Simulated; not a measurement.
# RbBr: thermal expansion from first principles

RbBr in the cubic space group Fm3̄m, a = 7.017 Å. Computed with PBE phonons from the program in the quasi-harmonic approximation.

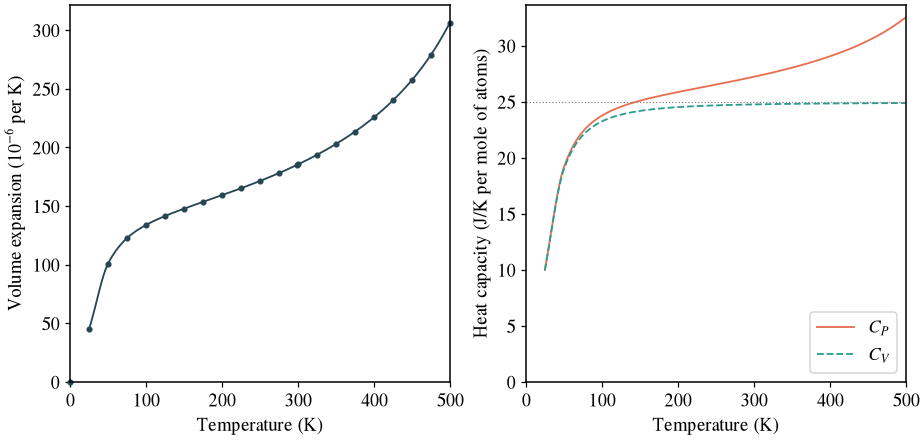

At 300 K the volume grows by 185.5 × 10⁻⁶ per kelvin, which is 61.8 × 10⁻⁶ for a length. At 500 K the heat capacity at constant pressure exceeds that at constant volume by 7.7 J/K per mole of atoms. These are quasi-harmonic values: phonons at several volumes, no other anharmonic effects.

Cost of the run (DFPT phonons and thermal expansion, PBE, RbBr, 2 atoms, k-mesh 8×8×8, cutoff 487.2 eV, q-mesh 4×4×4): 25 min of wall time on 4 threads of Arm Neoverse V1, shared host.
